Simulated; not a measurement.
# How volume shifts the phonons of HfRu

HfRu (space group Pm3̄m, No. 221), with a = 3.209 Å. Phonons computed with PBEsol in the unnamed code at this volume V and at 0.97 and 1.03 V.

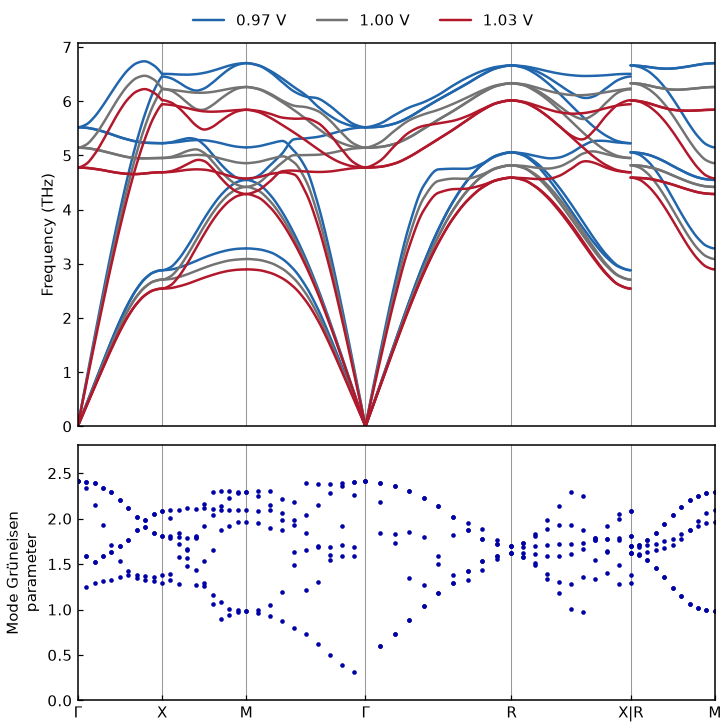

From 97 to 103 % of the volume the highest frequency goes from 6.74 THz to 6.22 THz. Every branch softens as the crystal expands. The lower panel gives the mode Grüneisen parameters, −d ln ω / d ln V, one dot for each branch and wavevector. Their median on this path is 1.73.

Measured cost of this study's runs, whether or not they are used above (unnamed code, PBEsol, HfRu, 2 atoms, cutoff 420 eV), all on 4 threads of Arm Neoverse V1, shared host:

| run | k-mesh | q-mesh | runs | wall time |
| --- | --- | --- | --- | --- |
| SCF | 6×6×6 | – | 1 | 0.75 s |
| cell relaxation | 14×14×14 | – | 1 | 11 s |
| cell relaxation | 16×16×16 | – | 1 | 10 s |
| DFPT phonons | 16×16×16 | – | 1 | 30 s |
| DFPT phonons | 16×16×16 | 4×4×4 | 3 | 17 to 18 min each |
| SCF | 16×16×16 | – | 2 | 2.9 s each |
